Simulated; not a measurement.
**LiAu (Pm-3m): Grüneisen parameters**

Aim: how the phonons of LiAu (Pm-3m) shift with volume, and the thermal expansion that follows.

Program: an electronic-structure code. Level of theory: DFT PBEsol, scalar-relativistic, plane waves, PAW; PAW set soft_1. Results are calculated unless marked as measured.

## (1) The starting structure

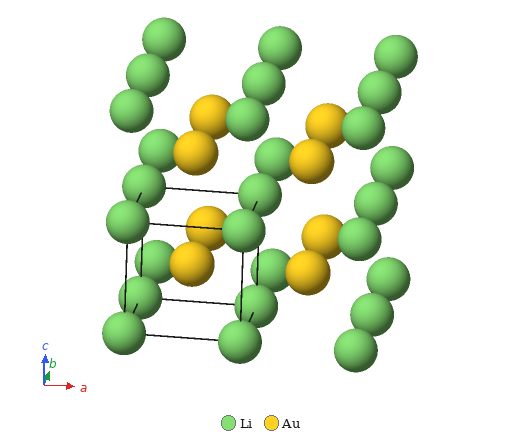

Start, viewed slightly off an axis; lithium green, gold yellow. 2×2×2 cells are drawn. Some periodic images of atoms are drawn too.

## (2) Phonons on a q mesh

The cell comes from relaxations at this level that are not shown. Stability and thermal properties need the whole zone. Linear response on a 4×4×4 q mesh gives force constants as far as a supercell of that size would.

input.yaml reads:

```yaml
crystal:
  lattice:
    - [3.0579341587, 0.0, 0.0]
    - [0.0, 3.0579341587, 0.0]
    - [0.0, 0.0, 3.0579341587]
  atoms:
    - { symbol: Li, position: [0.0, 0.0, 0.0] }
    - { symbol: Au, position: [0.5, 0.5, 0.5] }
kpoints:
  mp_grid: { grid: [16, 16, 16] }
hamiltonian:
  xc: pbesol
  pseudopotentials: { kind: paw, paw: { folder: soft_1 }, xc_functional: pbe }
scf:
  occupations: { method: methfessel_paxton, width: 0.2 }
output:
  eigenvalues: true
phonons:
  method: dfpt
  qmesh: [4, 4, 4]
  temperatures: { t_max: 1000, t_step: 50 }
  qpath:
    path:
      - [[0.0, 0.0, 0.0], [0.0, 0.5, 0.0], [0.5, 0.5, 0.0], [0.0, 0.0, 0.0], [0.5, 0.5, 0.5], [0.0, 0.5, 0.0]]
      - [[0.5, 0.5, 0.5], [0.5, 0.5, 0.0]]
    npoints: 10
```

Run with:

```
dft run input.yaml --threads 4 --pin off --max-ram 10240MiB --backend cpu --events-out ev --progress --plain --runs-dir out
```

Numbers of over 12 decimals in the logs are rounded to 6 here.

The log of the run:

```text
Engine: dft, x86_64-unknown-linux-gnu
Pseudopotentials: kind: paw
Pseudopotential: Li, paw, valence charge 3, recommended cutoff 420 eV (normal), soft_1/Li.paw
Pseudopotential: Au, paw, valence charge 19, recommended cutoff 420 eV (normal), soft_1/Au.paw
Functional definition: PBEsol
  exchange = pbesol_x
  correlation = pbesol_c
Crystal: 2 atoms, lattice volume = 28.595 Å³
Basis set: ecut = 420 eV, 587 PW (Γ), exchange–correlation on 48×48×48 points (8 copies of the dense FFT grid, shifted against one another)
Bands: 15, of which v1, the nominal top of the filled ones, is band 11 counted from 1 (10 counted from 0)
Symmetry: 48 space group operations
k-points: 165 of 4096
Non-local potential: Li, projectors of the file, l = 0: 3, l = 1: 2, l = 2: 1
Non-local potential: Au, projectors of the file, l = 0: 3, l = 1: 2, l = 2: 2, l = 3: 1
PAW form: soft (Blöchl's): semilocal exchange-correlation on the pseudo side does not see the compensation charge
PAW frozen core: Au, regenerated for the run's functional, and the local potential with it (the file was generated under x = pbe(κ = 0.804, μ = 0.219515), c = pbe(β = 0.066725))
PAW one-centre angular grid: Li, 110 points (default); XC on 64 Gauss nodes
PAW one-centre angular grid: Au, 590 points (default); XC on 64 Gauss nodes
Initial density: superposition of atomic densities (chi_scale 0.1, normalization cell, long waves kept (reshape's long-wave potential 0.00 eV rms))
Initial wavefunctions: pseudopotential atomic-orbital guess
Functional: x = pbesol(κ = 0.804, μ = 0.123457), c = pbesol(β = 0.046)
SCF iter   1: F=—  HF=-13214.237964 eV  |F-HF|=—  |Δ(HF+E_count)|=         —  Δρ=1.16e-1  dr2=5.56e0  ethr=3.10e-3  ⟨swp⟩=4.6  Hψ=10909  notcnv=0
preconditioner: auto → none  [metal: Δε(μ)=0.043 eV  Ē_g=10.223 eV  σ=0.200 eV  W_gap=0.18  n_scr=6 (ndim 8)  ℏωp=24.1 eV  f_vac=0.000  D(μ)=0.56/eV (n_scr^D=0)  sad-step TF]
SCF iter   2: F=—  HF=-13213.526354 eV  |F-HF|=—  |Δ(HF+E_count)|=   7.12e-1  S|Δr|=    0.00e0  Δρ=7.61e-2  dr2=2.58e0  ethr=3.10e-3  ⟨swp⟩=2.0  Hψ=4407  notcnv=0  defer=11
SCF iter   3: F=—  HF=-13212.855272 eV  |F-HF|=—  |Δ(HF+E_count)|=   6.71e-1  S|Δr|=    0.00e0  Δρ=1.16e-2  dr2=6.99e-2  ethr=3.10e-3  ⟨swp⟩=2.6  Hψ=4251  notcnv=0  defer=11
SCF iter   4: F=—  HF=-13212.839724 eV  |F-HF|=—  |Δ(HF+E_count)|=   1.55e-2  S|Δr|=    0.00e0  Δρ=1.69e-3  dr2=8.47e-4  ethr=3.18e-4  ⟨swp⟩=1.5  Hψ=4030  notcnv=0  defer=10
SCF iter   5: F=—  HF=-13212.839570 eV  |F-HF|=—  |Δ(HF+E_count)|=   1.53e-4  S|Δr|=    0.00e0  Δρ=3.38e-4  dr2=4.97e-5  ethr=3.85e-6  ⟨swp⟩=2.3  Hψ=3427  notcnv=0  defer=10
SCF iter   6: F=—  HF=-13212.839555 eV  |F-HF|=—  |Δ(HF+E_count)|=   1.53e-5  S|Δr|=    0.00e0  Δρ=5.13e-5  dr2=1.03e-6  ethr=2.26e-7  ⟨swp⟩=2.2  Hψ=3216  notcnv=0  defer=10
SCF iter   7: F=—  HF=-13212.839551 eV  |F-HF|=—  |Δ(HF+E_count)|=   3.63e-6  S|Δr|=    0.00e0  Δρ=3.92e-6  dr2=3.88e-9  ethr=4.70e-9  ⟨swp⟩=2.0  Hψ=3386  notcnv=0  defer=10
SCF iter   8: F=-13212.839551 eV  HF=-13212.839551 eV  |F-HF|=1.09e-11  |Δ(HF+E_count)|=   1.33e-9  S|Δr|=    0.00e0  Δρ=1.92e-7  dr2=8.66e-12  ethr=1.00e-12  ⟨swp⟩=5.0  Hψ=13809  notcnv=0
SCF 1 converged in 8 iterations: F = -13212.839551 eV  dr2 = 8.66e-12
  greatest PAW one-centre occupation: 1.000 electrons in one spin orbital (limit 2), on the Au atom at site 1 (counted from 0), in its partial waves of l = 0
Initial density: read from a saved state, or passed on in memory by an earlier SCF of this step, an earlier step, the calling program or the single point that the run made first
iter 1 solved again at ethr=6.16e-9 eV; its pass at ethr=3.10e-3 eV (dr2=1.36e-6 eV) is discarded
SCF iter   1: F=—  HF=-13212.839552 eV  |F-HF|=—  |Δ(HF+E_count)|=         —  Δρ=2.19e-7  dr2=4.65e-12  ethr=6.16e-9  ⟨swp⟩=3.6  Hψ=18442  notcnv=0
eigensolver tolerance schedule: the retry pair's looser diagonalisation over-reported the residual by 291523.08 of it (diagonalisation noise at 1.38 of the residual, at the tolerance the schedule requests for it); recorded, not acted on — ethr = c·dr2/N_el stays at c = 1.0e-1
preconditioner: auto → none  [metal: Δε(μ)=0.077 eV  Ē_g=11.431 eV  σ=0.200 eV  W_gap=0.31  n_scr=6 (ndim 8)  ℏωp=24.1 eV  f_vac=0.000  D(μ)=0.56/eV (n_scr^D=0)]
SCF iter   2: F=—  HF=-13212.839551 eV  |F-HF|=—  |Δ(HF+E_count)|=   7.82e-8  S|Δr|=    0.00e0  Δρ=1.98e-7  dr2=1.21e-11  ethr=1.00e-12  ⟨swp⟩=5.8  Hψ=9893  notcnv=0
SCF iter   3: F=-13212.839551 eV  HF=-13212.839551 eV  |F-HF|=1.82e-12  |Δ(HF+E_count)|=  6.37e-11  S|Δr|=    0.00e0  Δρ=5.39e-8  dr2=3.64e-13  ethr=1.00e-12  ⟨swp⟩=1.0  Hψ=5615  notcnv=0
SCF 2 converged in 3 iterations: F = -13212.839551 eV  dr2 = 3.64e-13
phonons: the bands overlap, so this run is a metal and interpolates without the dipole-dipole term. If the crystal is really an insulator or semiconductor, its LO-TO splitting is missing
NSCF: frozen V_eff on 165 k-points
NSCF: frozen V_eff on 405 k-points
DFPT response loops at q = (0, 0, 0) (fractional): preconditioner auto → Kerker (q_TF=auto, 2.612 Å⁻¹) (partly filled bands, converged f_vac=0.000); β = 1.00, the filter's whole step (`scf.mixing.beta` (0.50) is not read by the response loops under this deck's `scf.mixing.preconditioner`; to damp them name `kerker` or `kerker_dos`, under which they read `scf.mixing.beta`, and type it under 1.00, their step now; both keys bind the ground state too); Broyden in place of MSR1
NSCF: frozen V_eff on 2592 k-points
DFPT response loops at q = (0, 0, 0.25) (fractional): mixed as the last ones told, above
NSCF: frozen V_eff on 1458 k-points
DFPT response loops at q = (0, 0, -0.5) (fractional): mixed as the last ones told, above
NSCF: frozen V_eff on 4608 k-points
DFPT response loops at q = (0, 0.25, 0.25) (fractional): mixed as the last ones told, above
NSCF: frozen V_eff on 2592 k-points
DFPT response loops at q = (0, 0.25, -0.5) (fractional): mixed as the last ones told, above
NSCF: frozen V_eff on 1458 k-points
DFPT response loops at q = (0, -0.5, -0.5) (fractional): mixed as the last ones told, above
NSCF: frozen V_eff on 4352 k-points
DFPT response loops at q = (0.25, 0.25, 0.25) (fractional): mixed as the last ones told, above
NSCF: frozen V_eff on 4608 k-points
DFPT response loops at q = (0.25, 0.25, -0.5) (fractional): mixed as the last ones told, above
NSCF: frozen V_eff on 2592 k-points
DFPT response loops at q = (0.25, -0.5, -0.5) (fractional): mixed as the last ones told, above
NSCF: frozen V_eff on 810 k-points
DFPT response loops at q = (-0.5, -0.5, -0.5) (fractional): mixed as the last ones told, above
SCF converged after 8 iterations
Stability not checked: this state was not tested for a lower state beside it, because cold or Methfessel-Paxton smearing, or corrected tetrahedra, fill the levels in a way that the test cannot read (fill_not_monotonic; see scf.lower_state_search)
Free energy (F): -13212.839551 eV
Harris-Foulkes:  -13212.839551 eV  (|F-HF|=1.09e-11)
Internal energy: -13212.838665 eV  (E = F + TS)
E sigma→0 (E₀):  -13212.839330 eV
Entropy (-TS):   -0.000887 eV (-0.443 meV/atom)
Fermi energy:    13.218617 eV
--- Per-component energies (eV) ---
  E_band       = -400.621234
  E_kinetic    = 595.964186
  E_local      = -2343.947004  (includes V_loc(G=0)·N_el)
  E_nonlocal   = 80.805125
  E_hartree    = 977.535284
  E_xc         = -223.705162
  E_vxc        = -273.518932  (∫ρ·V_xc dr)
  E_paw        = -9612.829244  (= ΣΔE_a)
  E_vpaw       = -414.997194  (= ΣTr[D̂ρ^β])
  E_aug_tail   = 0.001857  (compensation charges beyond the density's cutoff)
  E_ewald      = -2686.973234
  E_core_change = 0.309527  (= ΣΔE_core)
  E_smearing   = -0.000887  (= −TS)
  E_closure    = 0.000000  (closes the sum)
  Σ components = -13212.839551   (vs F -13212.839551, Δ=0.00e0)
--- Band table (eV; the first three rows and the last of 165) ---
  k-point 0: bands = [... 7 lower, 7.6879, 10.1502, 10.1502, 10.1502, 20.3623, 20.3623, 20.3623, 26.9807]
  k-point 1: bands = [... 7 lower, 7.7291, 10.1073, 10.1073, 10.1537, 20.0072, 20.4793, 20.4793, 26.8804]
  k-point 2: bands = [... 7 lower, 7.8606, 9.9882, 9.9882, 10.1636, 19.1246, 20.8202, 20.8202, 26.6026]
  k-point 164: bands = [... 7 lower, 7.6872, 11.0217, 11.0217, 17.6871, 17.6871, 17.6871, 18.8505, 21.4444]
--- Phonons (Γ-DFPT): 2 representative perturbations + reference (Σ response iterations 7) ---
  ASR residual: 1.825e-4 → 0.000e0 eV/Å²; symmetrization residual: 8.843e-8 eV/Å²
  ASR residual per site (eV/Å²): 2.10e-5 1.82e-4
  Γ frequencies (cm⁻¹): 0.00 0.00 0.00 357.98 357.98 357.98
--- Phonons (arbitrary-q DFPT): 10 irreducible q on the 4×4×4 mesh ---
  q = [0.0000, 0.0000, 0.0000] (star 1, of the zone-centre solve; hermiticity 5.60e-8, symmetrization 6.32e-12): -0.00 0.00 0.00 357.98 357.98 357.98
  q = [0.0000, 0.0000, 0.2500] (star 6, 4 solved perturbations in 4032 linear systems a pass and spin channel, the states on 1296 of 4096 k-point pairs; hermiticity 7.53e-8, symmetrization 2.96e-13): 50.77 50.77 60.02 357.96 357.96 388.61
  q = [0.0000, 0.0000, -0.5000] (star 3, 4 solved perturbations in 2268 linear systems a pass and spin channel, the states on 729 of 4096 k-point pairs; hermiticity 1.33e-13, symmetrization 3.59e-13): 74.50 74.50 88.55 359.20 359.20 429.72
  q = [0.0000, 0.2500, 0.2500] (star 12, 4 solved perturbations in 7056 linear systems a pass and spin channel, the states on 2304 of 4096 k-point pairs; hermiticity 8.44e-8, symmetrization 2.35e-13): 25.21 64.25 75.13 353.20 369.21 390.84
  q = [0.0000, 0.2500, -0.5000] (star 12, 6 solved perturbations on 1296 of 4096 k-point pairs; hermiticity 6.59e-8, symmetrization 9.03e-14): 55.43 69.09 78.54 350.63 372.23 400.50
  q = [0.0000, -0.5000, -0.5000] (star 3, 4 solved perturbations in 2268 linear systems a pass and spin channel, the states on 729 of 4096 k-point pairs; hermiticity 4.78e-8, symmetrization 6.01e-13): 47.42 47.42 84.35 332.59 381.97 381.97
  q = [0.2500, 0.2500, 0.2500] (star 8, 2 solved perturbations on 2176 of 4096 k-point pairs; hermiticity 7.46e-8, symmetrization 7.26e-13): 56.23 56.23 74.30 375.87 377.67 377.67
  q = [0.2500, 0.2500, -0.5000] (star 12, 4 solved perturbations in 7056 linear systems a pass and spin channel, the states on 2304 of 4096 k-point pairs; hermiticity 1.18e-7, symmetrization 1.88e-13): 64.10 70.11 70.81 367.84 386.28 395.18
  q = [0.2500, -0.5000, -0.5000] (star 6, 4 solved perturbations in 4032 linear systems a pass and spin channel, the states on 1296 of 4096 k-point pairs; hermiticity 4.40e-11, symmetrization 8.96e-14): 70.57 70.57 74.65 381.38 399.04 399.04
  q = [-0.5000, -0.5000, -0.5000] (star 1, 2 solved perturbations on 405 of 4096 k-point pairs; hermiticity 3.96e-13, symmetrization 2.21e-12): 78.48 78.48 78.48 413.28 413.28 413.28
  sum rule: each row above includes the acoustic sum rule's correction from the zone centre's row sums; it moved no ω² by more than (0.91 cm⁻¹)²
  mesh force constants: q→R imaginary residual 3.20e-18; ASR residual 1.825e-4 → 0.000e0 eV/Å²; symmetrization residual 3.553e-15 eV/Å²
  interpolated dispersion: 62 rows × 6 modes
  density of states and harmonic sums: on the 20×20×20 q-mesh, interpolated from the force constants of a 4×4×4 supercell (no non-analytic term)
  largest difference from the sums on the solved wave vectors: F 1.32e-2 eV, S 1.70e-5 and C_V 3.75e-6 eV/K
  zero-point energy: 0.081950 eV/cell   skipped modes (ω ≤ 0): 5, of them read as no rigid motion or as one in doubt: 2 (3.000e-3 modes/cell left out, lowest -7.28 cm⁻¹)   left out of the sums: 5.62e-4 of the cell's modes: C_V's classical limit lies that fraction below 3 k_B per atom; for a crystal, a wire or a layer, F and S can be off by more, and a phonons.interpolated_qmesh denser along its periods is the remedy for the sampling
```

Elapsed: 5.1 min, on 4 threads of Intel Xeon Platinum 8488C (Sapphire Rapids), shared host; peak memory 2.2 GiB.

Numbers from this step:

- volume per atom: 14.30 Å³
- gap on the k-mesh: 0 eV
- sum-rule residual before enforcement: 1.82e-4 eV/Å²
- lowest frequency on the path: -7.279 cm⁻¹
- point group: m-3m
- highest frequency on the path or at a solved wavevector: 429.7 cm⁻¹
- highest optical mode at the zone centre (no LO-TO term): 358.0 cm⁻¹
- lowest optical zone-centre mode: 358.0 cm⁻¹
- lowest mode on the q mesh (acoustic modes at Γ apart): 25.21 cm⁻¹

Frequencies (cm⁻¹) solved at each irreducible wavevector; negative means imaginary. Frequencies by wavevector, by row:

```csv
q in reciprocal lattice units,star,mode 1,mode 2,mode 3,mode 4,mode 5,mode 6
0 0 0,1,0,0,0,358,358,358
0 0 0.25,6,50.8,50.8,60,358,358,388.6
0 0 -0.5,3,74.5,74.5,88.5,359.2,359.2,429.7
0 0.25 0.25,12,25.2,64.2,75.1,353.2,369.2,390.8
0 0.25 -0.5,12,55.4,69.1,78.5,350.6,372.2,400.5
0 -0.5 -0.5,3,47.4,47.4,84.3,332.6,382,382
0.25 0.25 0.25,8,56.2,56.2,74.3,375.9,377.7,377.7
0.25 0.25 -0.5,12,64.1,70.1,70.8,367.8,386.3,395.2
0.25 -0.5 -0.5,6,70.6,70.6,74.7,381.4,399,399
-0.5 -0.5 -0.5,1,78.5,78.5,78.5,413.3,413.3,413.3
```

Symmetry leaves 10 wavevectors to solve. The lowest mode among them, the acoustic zeros apart, lies at q = (0, 0.25, 0.25) and is real, 25.2 cm⁻¹. Between them the interpolated path dips to 7i cm⁻¹.

## (3) Relaxing at another volume, volume ratio 0.97

The volume is scaled by 0.97 and held; symmetry leaves nothing to relax, so this is a single point. The modes can then be followed against volume.

input.yaml, the sections that differ from step 2:

```yaml
crystal:
  lattice:
    - [3.0270438229, 0.0, 0.0]
    - [0.0, 3.0270438229, 0.0]
    - [0.0, 0.0, 3.0270438229]
  atoms:
    - { symbol: Li, position: [0.0, 0.0, 0.0] }
    - { symbol: Au, position: [0.5, 0.5, 0.5] }
output:
  forces: true
  stress: true
  eigenvalues: true
# kpoints, hamiltonian, scf: as in step 2
# phonons: removed
```

The log of the run:

```text
[...]
Crystal: 2 atoms, lattice volume = 27.737 Å³
Basis set: ecut = 420 eV, 515 PW (Γ), exchange–correlation on 48×48×48 points (8 copies of the dense FFT grid, shifted against one another)
Bands: 15, of which v1, the nominal top of the filled ones, is band 11 counted from 1 (10 counted from 0)
Symmetry: 48 space group operations
[...]
k-points: 165 of 4096
[...]
--- Band table (eV; the first three rows and the last of 165) ---
  k-point 0: bands = [... 7 lower, 8.0613, 10.6584, 10.6584, 10.6584, 20.9901, 20.9901, 20.9901, 27.7767]
  k-point 1: bands = [... 7 lower, 8.1044, 10.6128, 10.6128, 10.6621, 20.6367, 21.1111, 21.1111, 27.6645]
  k-point 2: bands = [... 7 lower, 8.2424, 10.4864, 10.4864, 10.6725, 19.7551, 21.4637, 21.4637, 27.3563]
  k-point 164: bands = [... 7 lower, 8.0607, 11.5731, 11.5731, 18.2928, 18.2928, 18.2928, 19.7046, 22.1727]
[key lines of the parts left out:]
SCF converged after 7 iterations
Free energy (F): -13212.833744 eV
Fermi energy:    13.765630 eV
P = ⅓ Tr σ = 2.2423 GPa (22.423 kbar)
```

Run time: 0.85 s. Hardware: 4 threads; peak memory 0.4 GiB; 2.6 s of CPU time.

This step gave:

```
pressure        : 2.242 GPa
volume per atom : 13.87 Å³
```

The run ends at a pressure of 2.24 GPa.

## (4) Phonons at the other volume, volume ratio 0.97

The phonons are repeated at this volume on the same k and q meshes.

input.yaml, as its differences from that of step 3:

```diff
@@ -16,4 +16,11 @@
 output:
-  forces: true
-  stress: true
   eigenvalues: true
+phonons:
+  method: dfpt
+  qmesh: [4, 4, 4]
+  temperatures: { t_max: 1000, t_step: 50 }
+  qpath:
+    path:
+      - [[0.0, 0.0, 0.0], [0.0, 0.5, 0.0], [0.5, 0.5, 0.0], [0.0, 0.0, 0.0], [0.5, 0.5, 0.5], [0.0, 0.5, 0.0]]
+      - [[0.5, 0.5, 0.5], [0.5, 0.5, 0.0]]
+    npoints: 10
```

The log of the run:

```text
[...]
Crystal: 2 atoms, lattice volume = 27.737 Å³
Basis set: ecut = 420 eV, 515 PW (Γ), exchange–correlation on 48×48×48 points (8 copies of the dense FFT grid, shifted against one another)
Bands: 15, of which v1, the nominal top of the filled ones, is band 11 counted from 1 (10 counted from 0)
Symmetry: 48 space group operations
k-points: 165 of 4096
[...]
SCF iter   1: F=—  HF=-13214.270532 eV  |F-HF|=—  |Δ(HF+E_count)|=         —  Δρ=1.20e-1  dr2=5.64e0  ethr=3.10e-3  ⟨swp⟩=4.6  Hψ=10925  notcnv=0
[...]
SCF iter   9: F=-13212.833744 eV  HF=-13212.833744 eV  |F-HF|=1.82e-12  |Δ(HF+E_count)|=  7.28e-12  S|Δr|=    0.00e0  Δρ=2.12e-8  dr2=9.02e-14  ethr=1.00e-12  ⟨swp⟩=5.8  Hψ=10541  notcnv=0
SCF 1 converged in 9 iterations: F = -13212.833744 eV  dr2 = 9.02e-14
[...]
SCF iter   3: F=-13212.833744 eV  HF=-13212.833744 eV  |F-HF|=3.64e-12  |Δ(HF+E_count)|=  8.73e-11  S|Δr|=    0.00e0  Δρ=8.85e-8  dr2=2.02e-12  ethr=1.00e-12  ⟨swp⟩=1.0  Hψ=5612  notcnv=0
SCF 2 converged in 3 iterations: F = -13212.833744 eV  dr2 = 2.02e-12
[...]
NSCF: frozen V_eff on 165 k-points
[...]
SCF converged after 9 iterations
[...]
Free energy (F): -13212.833744 eV
[...]
Internal energy: -13212.833167 eV  (E = F + TS)
E sigma→0 (E₀):  -13212.833600 eV
Entropy (-TS):   -0.000576 eV (-0.288 meV/atom)
Fermi energy:    13.765618 eV
[...]
--- Band table (eV; the first three rows and the last of 165) ---
  k-point 0: bands = [... 7 lower, 8.0613, 10.6584, 10.6584, 10.6584, 20.9901, 20.9901, 20.9901, 27.7767]
  k-point 1: bands = [... 7 lower, 8.1043, 10.6127, 10.6127, 10.6620, 20.6367, 21.1111, 21.1111, 27.6645]
  k-point 2: bands = [... 7 lower, 8.2424, 10.4864, 10.4864, 10.6725, 19.7551, 21.4637, 21.4637, 27.3563]
  k-point 164: bands = [... 7 lower, 8.0606, 11.5730, 11.5730, 18.2928, 18.2928, 18.2928, 19.7046, 22.1726]
[...]
ASR residual: 1.053e-5 → 0.000e0 eV/Å²; symmetrization residual: 1.989e-7 eV/Å²
  ASR residual per site (eV/Å²): 1.25e-6 1.05e-5
  Γ frequencies (cm⁻¹): 0.00 0.00 0.00 377.13 377.13 377.13
--- Phonons (arbitrary-q DFPT): 10 irreducible q on the 4×4×4 mesh ---
[...]
interpolated dispersion: 62 rows × 6 modes
[...]
```

Run time: 5.4 min. Hardware: 4 threads; peak memory 2.3 GiB; 20 min of CPU time.

Numbers from this step:

```
sum-rule residual before enforcement                    : 1.05e-5 eV/Å²
lowest frequency on the path                            : -3.885 cm⁻¹
highest frequency on the path or at a solved wavevector : 447.9 cm⁻¹
highest optical mode at the zone centre (no LO-TO term) : 377.1 cm⁻¹
lowest optical zone-centre mode                         : 377.1 cm⁻¹
lowest mode on the q mesh (acoustic modes at Γ apart)   : 31.18 cm⁻¹
```

Frequencies (cm⁻¹) solved at each irreducible wavevector; negative means imaginary. Frequencies by wavevector, by row:

```csv
q in reciprocal lattice units,star,mode 1,mode 2,mode 3,mode 4,mode 5,mode 6
0 0 0,1,0,0,0,377.1,377.1,377.1
0 0 0.25,6,53,53,66.3,376.6,376.6,407.6
0 0 -0.5,3,78,78,97.2,377.1,377.1,447.9
0 0.25 0.25,12,31.2,66.8,81.5,371.5,388.5,408.8
0 0.25 -0.5,12,60.8,77.2,81.9,368.6,391,419.2
0 -0.5 -0.5,3,54.9,54.9,87.4,351,401.4,401.4
0.25 0.25 0.25,8,61.9,61.9,80.1,394.6,396.5,396.5
0.25 0.25 -0.5,12,69.1,77.5,78.1,386.8,404.3,414.5
0.25 -0.5 -0.5,6,78.6,78.6,80.7,399.7,417.8,417.8
-0.5 -0.5 -0.5,1,87.2,87.2,87.2,431.7,431.7,431.7
```

The highest optical mode at the zone centre (no LO-TO term) is 377.1 cm⁻¹, +19.1 cm⁻¹ against the base run.

(Continued in part 2 of 2.)

[Logs are printed without paths, hosts, clocks, repeated set-up lines and the standing remarks that a program may print on its own settings, such as how far it seeks lower states.]

[Hosts, paths, dates, database ids (printed as entryN), source tags and the programs' standing remarks are cut or masked in the printed files.]
